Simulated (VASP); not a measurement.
# Bands of SnS along high-symmetry lines

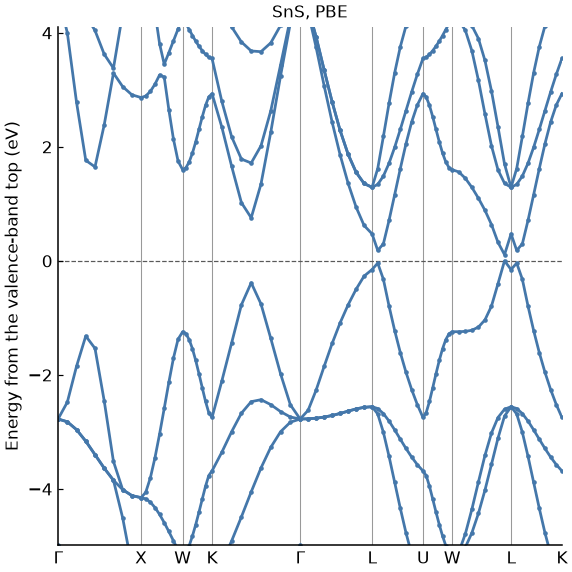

SnS (space group Fm3̄m, No. 225), a = 5.800 Å. The bands below were taken from a PBE calculation by VASP (a plane-wave cutoff of 350 eV and 6 × 6 × 6 k-points). Dots are the computed points. Zero is the top of the valence band.

Both band edges lie between L and W (about 11 % of the way from L) on this path. The gap is 0.11 eV and direct on this path, to within 0.01 eV. Spin–orbit coupling is left out; with Sn in the crystal it would split and shift some of these bands, gaps included.

| point | highest filled (eV) | lowest empty (eV) | difference (eV) |
| --- | --- | --- | --- |
| Γ | −2.77 | 4.66 | 7.43 |
| X | −4.15 | 2.86 | 7.02 |
| W | −1.24 | 1.60 | 2.84 |
| K | −2.75 | 2.93 | 5.68 |
| L | −0.15 | 0.47 | 0.63 |
| U | −2.75 | 2.93 | 5.68 |

Some of these levels lie outside the frame of the plot.

Cost of the run (VASP, SCF and bands, PBE, SnS, 2 atoms, k-mesh 6×6×6, cutoff 350 eV): 25 s of wall time on 4 MPI ranks of AMD EPYC 7R43 (Zen 3), shared host.
